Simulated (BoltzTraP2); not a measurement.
# ZnS: Seebeck coefficient across the gap

ZnS, cubic, space group F4̄3m (No. 216), a = 5.404 Å. Bands from the unnamed code with PBE, interpolated and summed by BoltzTraP2 with a constant relaxation time.

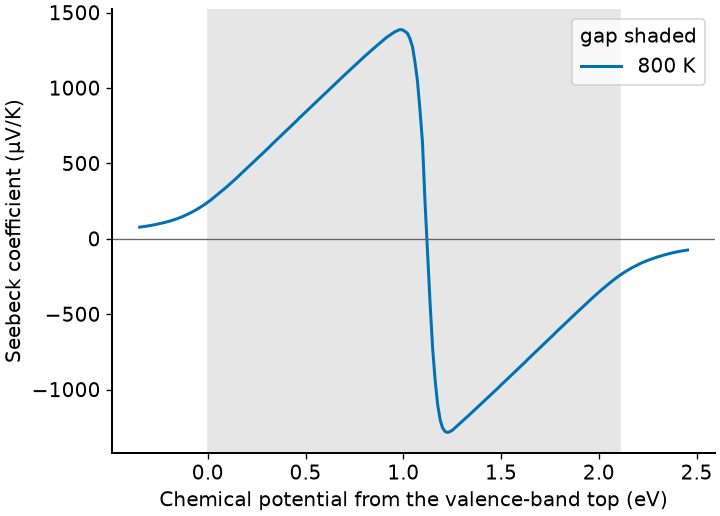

At 800 K S reaches 1388 µV/K on the hole side of the gap and −1285 µV/K on the electron side. It passes through zero at 1.12 eV, where the parts of holes and electrons cancel, close to the middle of the gap. The rule of Goldsmid and Sharp, E_g ≈ 2e|S|T at the largest |S|, gives 2.22 eV; the gap of these bands is 2.11 eV. PBE tends to make gaps too small, and the peaks with them.

Values given without a source come from calculations.

Measured cost of this study's runs, whether or not they are used above (PBE, ZnS, 2 atoms), all on 4 threads of Intel Xeon Platinum 8375C at 2.90GHz (Ice Lake), shared host:

| program | run | k-mesh | cutoff | dense mesh | wall time |
| --- | --- | --- | --- | --- | --- |
| unnamed code | SCF | 10×10×10 | 420 eV | – | 0.74 s |
| unnamed code | SCF, dense-mesh levels and bands, from a saved state | 10×10×10 | 420 eV | 22×22×22 | 2.9 s |
| BoltzTraP2 | BoltzTraP2 interpolation and integration | – | – | 22×22×22 | 7.2 s |
